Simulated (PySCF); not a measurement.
# Xe³⁺ (quartet) at other levels of theory

Aim: see what other levels and later steps give for Xe³⁺ (quartet).

The runs use PySCF 2.14.0; method and basis as typed in the scripts.

2 further runs of the same task are left out: 2 for a known fault of the program.

## Step 1: The atom

Xe³⁺ (quartet): 1 atom, charge 3, spin multiplicity 4.

## Step 2: The run that the others are compared with

File input.py:

```python
from pyscf import gto, dft

mol = gto.M(
    atom='Xe 0 0 0',
    basis='x2c-tzvpall',
    charge=3,
    spin=3,
    verbose=4,
)
mf = dft.UKS(mol, xc='revpbe')
mf = mf.sfx2c1e()
mf.kernel()
mf.stability(internal=True, external=True)
mf.dip_moment()
print('orbital energies (hartree):', [e[max(0, n-3):n+3].round(4) for e, n in zip(mf.mo_energy, mol.nelec)])
```

Launch:

```
$ OMP_NUM_THREADS=1 python input.py
```

Standard output:

```text
PySCF version 2.14.0

[INPUT] verbose = 4
[INPUT] num. atoms = 1
[INPUT] num. electrons = 51
[INPUT] charge = 3
[INPUT] spin (= nelec alpha-beta = 2S) = 3
[INPUT] symmetry False subgroup None
[INPUT] Mole.unit = angstrom
[INPUT] Symbol           X                Y                Z      unit          X                Y                Z       unit  Magmom
[INPUT]  1 Xe     0.000000000000   0.000000000000   0.000000000000 AA    0.000000000000   0.000000000000   0.000000000000 Bohr   0.0

nuclear repulsion = 0
number of shells = 4
number of NR pGTOs = 149
number of NR cGTOs = 60
basis = x2c-tzvpall
ecp = {}

******** <class 'pyscf.x2c.sfx2c1e.sfX2C1eUKS'> ********
method = sfX2C1eUKS
initial guess = minao
damping factor = 0
level_shift factor = 0
DIIS = <class 'pyscf.scf.diis.CDIIS'>
diis_start_cycle = 1
diis_space = 8
diis_damp = 0
SCF conv_tol = 1e-09
SCF conv_tol_grad = None
SCF max_cycles = 50
direct_scf = True
direct_scf_tol = 1e-13
number electrons alpha = 27  beta = 24
XC library pyscf.dft.libxc version 7.0.0
    S. Lehtola, C. Steigemann, M. J.T. Oliveira, and M. A.L. Marques.,  SoftwareX 7, 1–5 (2018)
XC functionals = revpbe
    Y. Zhang and W. Yang.,  Phys. Rev. Lett. 80, 890 (1998)
    J. P. Perdew, K. Burke, and M. Ernzerhof.,  Phys. Rev. Lett. 77, 3865 (1996)
    J. P. Perdew, K. Burke, and M. Ernzerhof.,  Phys. Rev. Lett. 78, 1396 (1997)
radial grids:
    Treutler-Ahlrichs [JCP 102, 346 (1995); DOI:10.1063/1.469408] (M4) radial grids

becke partition: Becke, JCP 88, 2547 (1988); DOI:10.1063/1.454033
pruning grids: <function nwchem_prune>
grids dens level: 3
symmetrized grids: False
atomic radii adjust function: <function treutler_atomic_radii_adjust>
small_rho_cutoff = 0

******** <class 'pyscf.x2c.sfx2c1e.SpinFreeX2CHelper'> ********
approx = 1e
xuncontract = 1
Set gradient conv threshold to 3.16228e-05
tot grids = 19888
init E= -7446.46586640636
[... the frontier-level lines of each cycle are left out ...]

cycle= 1 E= -7443.97678333551  delta_E= 2.49  |g|= 0.574  |ddm|= 1.72
cycle= 2 E= -7444.13861031758  delta_E= -0.162  |g|= 0.432  |ddm|=  2.1
cycle= 3 E= -7444.16809231774  delta_E= -0.0295  |g|= 0.0353  |ddm|= 0.452
cycle= 4 E= -7444.16841709562  delta_E= -0.000325  |g|= 0.00268  |ddm|= 0.09
cycle= 5 E= -7444.16841826501  delta_E= -1.17e-06  |g|= 0.000195  |ddm|= 0.00238
cycle= 6 E= -7444.16841826966  delta_E= -4.65e-09  |g|= 4.36e-06  |ddm|= 0.00015
cycle= 7 E= -7444.16841826966  delta_E= -4.55e-12  |g|= 1.27e-07  |ddm|= 6.11e-06
Extra cycle  E= -7444.16841826966  delta_E= -1.82e-12  |g|= 4.21e-08  |ddm|= 2.52e-07
converged SCF energy = -7444.16841826966  <S^2> = 3.7503839  2S+1 = 4.0001919
uhf_internal: lowest eigs of H = [0.90924545 0.90924894 0.9092567 ]
<class 'pyscf.x2c.sfx2c1e.sfX2C1eUKS'> wavefunction is stable in the internal stability analysis

WARN: Not enough eigenvectors (len(x0)=1, nroots=3)

uhf_real2complex: lowest eigs of H = [1.82286492]
<class 'pyscf.x2c.sfx2c1e.sfX2C1eUKS'> wavefunction is stable in the real -> complex stability analysis
uhf_external: lowest eigs of H = [-0.07503614  0.00983542  0.01194023]
<class 'pyscf.x2c.sfx2c1e.sfX2C1eUKS'> wavefunction has an UHF/UKS -> GHF/GKS instability
Dipole moment(X, Y, Z, Debye): -0.00000, -0.00000, -0.00000
orbital energies (hartree): [array([-1.397 , -1.397 , -1.397 , -0.7527, -0.7527, -0.7527]), array([-3.3949, -3.3949, -1.7749, -1.2848, -1.2848, -1.2848])]
```

Run time: 11 s. Hardware: 1 thread of Arm Neoverse V2, shared host; peak memory 0.22 GiB.

In short: E(SCF) = -7444.168418 Eh, 7 cycles, ⟨S²⟩ = 3.750, internal stable; real -> complex stable; UHF/UKS -> GHF/GKS unstable.

The quartet is typed in the script; nothing here shows that it is the ground state.

## Step 3: SCF alone

Run 1 changes step after the SCF: stability → none.

Edit input.py of step 2 so:

```diff
@@ -12,3 +12,2 @@
 mf.kernel()
-mf.stability(internal=True, external=True)
 mf.dip_moment()
```

Launch:

```
$ OMP_NUM_THREADS=1 python input.py
```

Standard output:

```text
[... 55 set-up lines left out, the same as in an earlier log ...]
init E= -7446.46586640636
[... the frontier-level lines of each cycle are left out ...]


cycle= 1 E= -7443.97678333551  delta_E= 2.49  |g|= 0.574  |ddm|= 1.72
cycle= 2 E= -7444.13861031758  delta_E= -0.162  |g|= 0.432  |ddm|=  2.1
cycle= 3 E= -7444.16809231774  delta_E= -0.0295  |g|= 0.0353  |ddm|= 0.452
cycle= 4 E= -7444.16841709562  delta_E= -0.000325  |g|= 0.00268  |ddm|= 0.09
cycle= 5 E= -7444.16841826501  delta_E= -1.17e-06  |g|= 0.000195  |ddm|= 0.00238
cycle= 6 E= -7444.16841826966  delta_E= -4.65e-09  |g|= 4.36e-06  |ddm|= 0.00015
cycle= 7 E= -7444.16841826966  delta_E= -4.55e-12  |g|= 1.27e-07  |ddm|= 6.11e-06
Extra cycle  E= -7444.16841826966  delta_E= -1.82e-12  |g|= 4.21e-08  |ddm|= 2.52e-07
converged SCF energy = -7444.16841826966  <S^2> = 3.7503839  2S+1 = 4.0001919
Dipole moment(X, Y, Z, Debye): -0.00000, -0.00000, -0.00000
orbital energies (hartree): [array([-1.397 , -1.397 , -1.397 , -0.7527, -0.7527, -0.7527]), array([-3.3949, -3.3949, -1.7749, -1.2848, -1.2848, -1.2848])]
```

Wall time 2.8 s (1 thread of Arm Neoverse V2, shared host).

Outcome: E(SCF) = -7444.168418 Eh (no change), 7 cycles, ⟨S²⟩ = 3.750.

## Step 4: TDA

Run 2 changes step after the SCF: stability → tda; number of roots: none → 8.

Edit input.py of step 2 so:

```diff
@@ -1,2 +1,2 @@
-from pyscf import gto, dft
+from pyscf import gto, dft, tdscf
 
@@ -12,3 +12,6 @@
 mf.kernel()
-mf.stability(internal=True, external=True)
+td = tdscf.TDA(mf)
+td.nstates = 8
+td.kernel()
+td.analyze()
 mf.dip_moment()
```

Launch:

```
$ OMP_NUM_THREADS=1 python input.py
```

Standard output:

```text
[... 55 set-up lines left out, the same as in an earlier log ...]
init E= -7446.46586640636
[... the frontier-level lines of each cycle are left out ...]

cycle= 1 E= -7443.97678333551  delta_E= 2.49  |g|= 0.574  |ddm|= 1.72
cycle= 2 E= -7444.13861031758  delta_E= -0.162  |g|= 0.432  |ddm|=  2.1
cycle= 3 E= -7444.16809231774  delta_E= -0.0295  |g|= 0.0353  |ddm|= 0.452
cycle= 4 E= -7444.16841709562  delta_E= -0.000325  |g|= 0.00268  |ddm|= 0.09
cycle= 5 E= -7444.16841826501  delta_E= -1.17e-06  |g|= 0.000195  |ddm|= 0.00238
cycle= 6 E= -7444.16841826966  delta_E= -4.65e-09  |g|= 4.36e-06  |ddm|= 0.00015
cycle= 7 E= -7444.16841826966  delta_E= -4.55e-12  |g|= 1.27e-07  |ddm|= 6.11e-06
Extra cycle  E= -7444.16841826966  delta_E= -1.82e-12  |g|= 4.21e-08  |ddm|= 2.52e-07
converged SCF energy = -7444.16841826966  <S^2> = 3.7503839  2S+1 = 4.0001919

******** <class 'pyscf.tdscf.uks.TDA'> for <class 'pyscf.x2c.sfx2c1e.sfX2C1eUKS'> ********
nstates = 8
deg_eia_thresh = 1.000e-03
wfnsym = None
conv_tol = 1e-05
eigh lindep = 1e-12
eigh level_shift = 0
eigh max_cycle = 100

Excitation energies (eV)
[13.2993032  13.2993032  13.2993032  17.18545824 17.18545824 17.18545824
 17.18545824 17.18545825]

** Excitation energies and oscillator strengths **
Excited State   1:     13.29930 eV     93.23 nm  f=0.0330
      25a ->   29a     -0.13084
      25a ->   32a     -0.15936
      26a ->   30a     -0.10646
      26a ->   31a     -0.11448
      27a ->   28a     -0.11945
      27a ->   30a      0.13258
      24b ->   25b     -0.92748
Excited State   2:     13.29930 eV     93.23 nm  f=0.0330
      25a ->   30a      0.10599
      25a ->   31a      0.11690
      26a ->   31a      0.13095
      26a ->   32a     -0.16701
      27a ->   31a     -0.11954
      24b ->   26b      0.92748
Excited State   3:     13.29930 eV     93.23 nm  f=0.0330
      25a ->   28a     -0.12170
      25a ->   30a      0.13110
      26a ->   31a      0.12137
      27a ->   28a      0.15853
      27a ->   29a      0.14496
      24b ->   27b     -0.92748
Excited State   4:     17.18546 eV     72.14 nm  f=0.0000
      25a ->   30a      0.10879
      26a ->   28a     -0.21442
      26a ->   29a      0.37029
      26a ->   30a     -0.24452
      26a ->   31a      0.41712
      27a ->   28a     -0.54873
      27a ->   29a     -0.28373
      27a ->   30a     -0.25187
      27a ->   31a     -0.23202
      27a ->   32a      0.22580
Excited State   5:     17.18546 eV     72.14 nm  f=0.0000
      26a ->   28a     -0.48584
      26a ->   29a     -0.24550
      26a ->   30a     -0.23546
      26a ->   31a     -0.22770
      26a ->   32a      0.24093
      27a ->   28a      0.25283
      27a ->   29a     -0.41474
      27a ->   30a      0.25118
      27a ->   31a     -0.46743
Excited State   6:     17.18546 eV     72.14 nm  f=0.0000
      25a ->   28a     -0.45733
      25a ->   29a     -0.36231
      25a ->   30a     -0.18613
      26a ->   29a      0.17972
      26a ->   30a     -0.11540
      26a ->   31a     -0.18268
      26a ->   32a     -0.16673
      27a ->   28a      0.38646
      27a ->   29a     -0.21087
      27a ->   30a     -0.51863
      27a ->   32a      0.19990
Excited State   7:     17.18546 eV     72.14 nm  f=0.0000
      25a ->   28a      0.17876
      25a ->   29a     -0.28755
      25a ->   30a      0.27539
      25a ->   31a     -0.35878
      25a ->   32a     -0.12183
      26a ->   28a      0.34508
      26a ->   29a     -0.16561
      26a ->   30a     -0.38984
      26a ->   32a      0.17430
      27a ->   29a     -0.30735
      27a ->   30a      0.24288
      27a ->   31a      0.33666
      27a ->   32a      0.26074
Excited State   8:     17.18546 eV     72.14 nm  f=0.0000
      25a ->   28a     -0.41446
      25a ->   29a      0.26485
      25a ->   30a      0.47208
      25a ->   32a     -0.20152
      26a ->   28a      0.11480
      26a ->   29a     -0.14668
      26a ->   30a      0.17715
      26a ->   31a     -0.20879
      27a ->   28a     -0.19889
      27a ->   29a     -0.32213
      27a ->   30a     -0.14294
      27a ->   31a      0.15838
      27a ->   32a     -0.43838

** Transition electric dipole moments (AU) **
state          X           Y           Z        Dip. S.      Osc.
  1         0.0756     -0.2823      0.1262      0.1013      0.0330
  2        -0.0478      0.1177      0.2919      0.1013      0.0330
  3        -0.3055     -0.0883     -0.0145      0.1013      0.0330
  4        -0.0000     -0.0000      0.0000      0.0000      0.0000
  5         0.0000     -0.0000     -0.0000      0.0000      0.0000
  6         0.0000     -0.0000      0.0000      0.0000      0.0000
  7        -0.0000     -0.0000     -0.0000      0.0000      0.0000
  8        -0.0000     -0.0000     -0.0000      0.0000      0.0000

** Transition velocity dipole moments (imaginary part, AU) **
state          X           Y           Z        Dip. S.      Osc.
  1        -0.0111      0.0413     -0.0185      0.0022      0.0030
  2         0.0070     -0.0172     -0.0427      0.0022      0.0030
  3         0.0447      0.0129      0.0021      0.0022      0.0030
  4        -0.0000     -0.0000      0.0000      0.0000      0.0000
  5         0.0000     -0.0000     -0.0000      0.0000      0.0000
  6         0.0000     -0.0000      0.0000      0.0000      0.0000
  7        -0.0000     -0.0000     -0.0000      0.0000      0.0000
  8        -0.0000     -0.0000     -0.0000      0.0000      0.0000

** Transition magnetic dipole moments (imaginary part, AU) **
state          X           Y           Z
  1         0.0000      0.0000     -0.0000
  2         0.0000     -0.0000      0.0000
  3         0.0000     -0.0000      0.0000
  4        -0.0000     -0.0000      0.0000
  5        -0.0000      0.0000     -0.0000
  6         0.0000     -0.0000     -0.0000
  7         0.0000     -0.0000     -0.0000
  8         0.0000      0.0000      0.0000
Dipole moment(X, Y, Z, Debye): -0.00000, -0.00000, -0.00000
orbital energies (hartree): [array([-1.397 , -1.397 , -1.397 , -0.7527, -0.7527, -0.7527]), array([-3.3949, -3.3949, -1.7749, -1.2848, -1.2848, -1.2848])]
```

Wall time 10 s (1 thread of Arm Neoverse V2, shared host).

Result: E(SCF) = -7444.168418 Eh (no change), 7 cycles, ⟨S²⟩ = 3.750, excitations 13.30, 13.30, 13.30, 17.19, 17.19 eV.

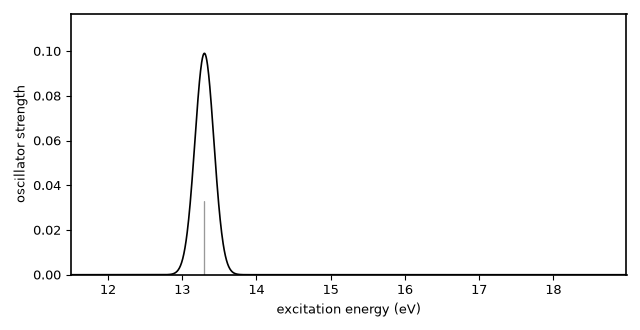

The absorption lines that the run found. Lines are broadened to a width of 0.30 eV (Gaussian).

[end of part 1 of 2]
